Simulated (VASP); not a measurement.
# Where the states of Re lie

Rhenium (Re) (space group P6₃/mmc, No. 194), a = 2.759 Å and c = 4.460 Å. Computed with r²SCAN in VASP (12 × 12 × 7 k-points). The cell was relaxed with r²SCAN. Zero is the Fermi level.

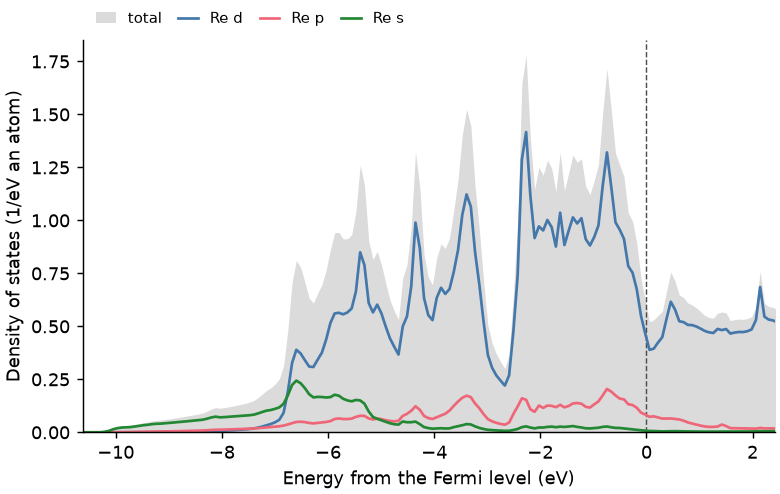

At the Fermi level there are 0.54 states per eV and atom; within 0.3 eV of it the states are mostly Re d (about 75 %), then Re p (15 %). Free of electron–phonon enhancement, the electronic heat capacity that goes with it has γ = 1.3 mJ/(mol K²). The filled states reach without a break from zero down to about −10.1 eV and hold 7 electrons an atom; taken together they are mostly Re d (about 70 %). The curves by orbital and the shares of the total count only what lies inside spheres round the atoms; the rest lies between them. The run leaves out spin–orbit coupling, which for Re splits and shifts bands noticeably.

Cost of the run (VASP, SCF and DOS, r2SCAN, Re, 2 atoms, k-mesh 12×12×7, cutoff 400 eV): 1.9 min of wall time on 2 MPI ranks of AMD EPYC 7R43 (Zen 3), shared host.
